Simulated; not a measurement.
# The crystal structure of WP₂

WP₂ in the monoclinic space group C2/m, with a = 8.415 Å, b = 3.135 Å, c = 7.411 Å and β = 119.2°. The picture shows the structure after relaxing cell and atoms with LDA.

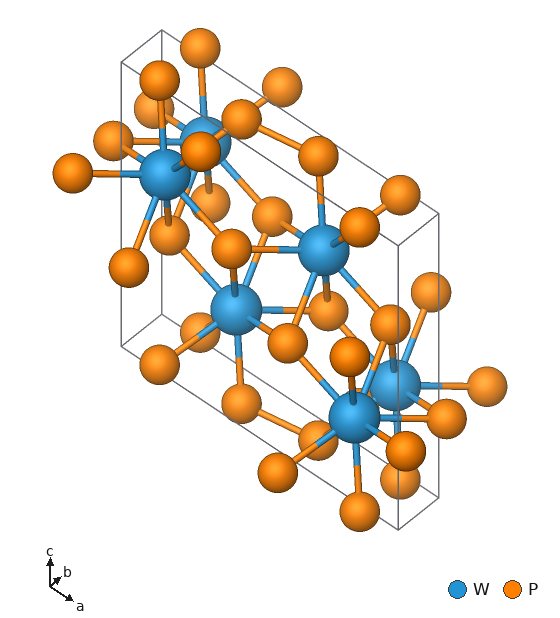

The frame is the conventional cell. Atoms beyond the cell are drawn where they complete the neighbours of those inside.

Around each W lie eight P, six at 2.44–2.51 Å and two at 2.61 Å. The bonds link all atoms into one three-dimensional net.

With 4 formula units in a cell of 170.6 Å³ the density is 9.57 g/cm³.

Measured cost: 39 s on 4 threads of Arm Neoverse V2, shared host (cell relaxation, LDA, P2W, 6 atoms, k-mesh 10×10×6, cutoff 420 eV).
